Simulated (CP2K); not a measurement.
## A series of single points on Ba

System: Ba (1 atom in the cell).
Method: Kohn-Sham DFT of a periodic cell, PBE, GTH-PBE with UZH-TZVP basis, no spin polarisation (CP2K 2026.2).

The 6 runs differ only in the geometry, by an even scaling of the cell at fixed fractional positions. The structure derives from an entry of the Crystallography Open Database.

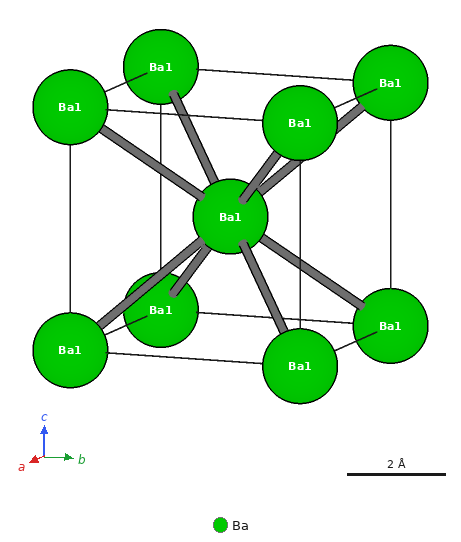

Figure 1. The structure of run 4 (ball-and-stick view of the cell 2 times as large as that of the calculation, set on its symmetry axes, seen slightly off an axis; atoms are numbered from 1 in the order of the input).

**Input of run 4**
```
&GLOBAL
  PROJECT ba_eos
  RUN_TYPE ENERGY_FORCE
  PRINT_LEVEL LOW
&END GLOBAL
&FORCE_EVAL
  METHOD QS
  STRESS_TENSOR ANALYTICAL
  &DFT
    BASIS_SET_FILE_NAME BASIS_MOLOPT_UZH
    POTENTIAL_FILE_NAME POTENTIAL_UZH
    WFN_RESTART_FILE_NAME previous-RESTART.kp
    &MGRID
      CUTOFF 450
      REL_CUTOFF 60
      NGRIDS 4
    &END MGRID
    &QS
      METHOD GPW
      EPS_DEFAULT 1.0E-10
    &END QS
    &KPOINTS
      SCHEME MONKHORST-PACK 8 8 8
      GAMMA_CENTERED T
      SYMMETRY T
      SYMMETRY_BACKEND SPGLIB
    &END KPOINTS
    &SCF
      SCF_GUESS RESTART
      EPS_SCF 1.0E-6
      MAX_SCF 100
      ADDED_MOS 8
      CHOLESKY OFF
      EPS_EIGVAL 1.0E-7
      &DIAGONALIZATION ON
        ALGORITHM STANDARD
      &END DIAGONALIZATION
      &MIXING ON
        METHOD BROYDEN_MIXING
        ALPHA 0.4
        BETA 1.5
        NBUFFER 8
      &END MIXING
      &SMEAR ON
        METHOD FERMI_DIRAC
        ELECTRONIC_TEMPERATURE 580.23
      &END SMEAR
    &END SCF
    &XC
      &XC_FUNCTIONAL
        &GGA_X_PBE
        &END GGA_X_PBE
        &GGA_C_PBE
        &END GGA_C_PBE
      &END XC_FUNCTIONAL
    &END XC
    &PRINT
      &KPOINTS ON
      &END KPOINTS
      &MULLIKEN ON
      &END MULLIKEN
      &MO ON
        ENERGIES T
        OCCUPATION_NUMBERS T
        &EACH
          QS_SCF 0
        &END EACH
        ADD_LAST NUMERIC
      &END MO
    &END PRINT
  &END DFT
  &SUBSYS
    &CELL
      A 4.3701370835 0.0000000000 0.0000000000
      B -1.4567123611 4.1202047552 0.0000000000
      C -1.4567123611 -2.0601023776 3.5682019868
      PERIODIC XYZ
    &END CELL
    &COORD
      Ba  0.0000000000 0.0000000000 0.0000000000
    &END COORD
    &KIND Ba
      BASIS_SET TZVP-MOLOPT-PBE-GTH-q10
      POTENTIAL GTH-PBE-q10
    &END KIND
    &PRINT
      &ATOMIC_COORDINATES ON
      &END ATOMIC_COORDINATES
      &CELL ON
      &END CELL
    &END PRINT
  &END SUBSYS
  &PRINT
    &FORCES ON
    &END FORCES
    &STRESS_TENSOR ON
    &END STRESS_TENSOR
  &END PRINT
&END FORCE_EVAL
```

Command:
```bash
OMP_NUM_THREADS=1 cp2k.psmp -i ba_eos.inp -o ba_eos.out
```

Run 5 differs from it as follows:
```diff
-      A 4.3701370835 0.0000000000 0.0000000000
-      B -1.4567123611 4.1202047552 0.0000000000
-      C -1.4567123611 -2.0601023776 3.5682019868
+      A 4.3985153921 0.0000000000 0.0000000000
+      B -1.4661717973 4.1469600812 0.0000000000
+      C -1.4661717973 -2.0734800406 3.5913727788
```

**Results, with one run withheld**

```tsv
run	volume per atom (Å³)	free energy per atom, from the lowest run given (meV)	pressure (GPa)
1	59.209	7.99	0.68
2	60.469	3.57	0.45
3	61.729	0.85	0.24
4	64.249	0.00	−0.13
5	65.508	?	?
6	66.768	4.48	−0.44
```

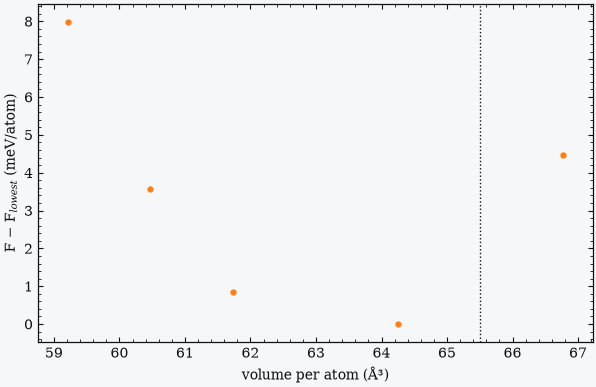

Figure 2. Free energy per atom of the runs given; the dotted line marks run 5.

Estimate the energy of run 5 from the others.

A cubic polynomial in V^(−2/3) (the Birch–Murnaghan form), fitted to the 5 runs given, misses them by under 0.01 meV per atom. With x = V^(−2/3) − 0.06357 Å⁻², it reads F = 0.060273 + 1291.3 x + 9.9978e+05 x² − 7.0311e+06 x³ (meV per atom). At run 5 it gives 1.63 meV per atom, and the run itself gives 1.63. The slope of the fit gives a pressure −dF/dV of −0.29 GPa there, and the run prints −0.29 GPa. The fit has its minimum at 63.347 Å³ per atom, where V d²F/dV² gives 9.02 GPa: the bulk modulus at this level, since symmetry fixes the shape and the positions.

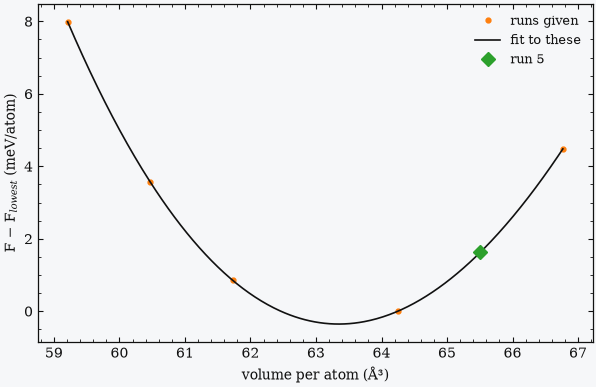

Figure 3. The fit and the withheld run.

**Some lines of the output (run 5)**
```
[...]
 CELL| Volume [angstrom^3]:                                            65.508319
 CELL_REF| Volume [angstrom^3]:                                        65.508319
                        Smear method:                                FERMI_DIRAC
  Step     Update method      Time    Convergence         Total energy    Change
  Fermi energy:                                                 0.16556985742602
  Total energy:                                               -25.43744610211088
  Total energy (extrapolated to T->0):                        -25.43729223812578
 MO| E(Fermi):            0.165570 a.u.          4.505385 eV
```

Run times: 6 timed runs behind this (PBE single point) took 45 to 54 s of wall time each (median 47 s), on one thread of Arm Neoverse V1. The hosts were shared with other jobs, which can slow a run.
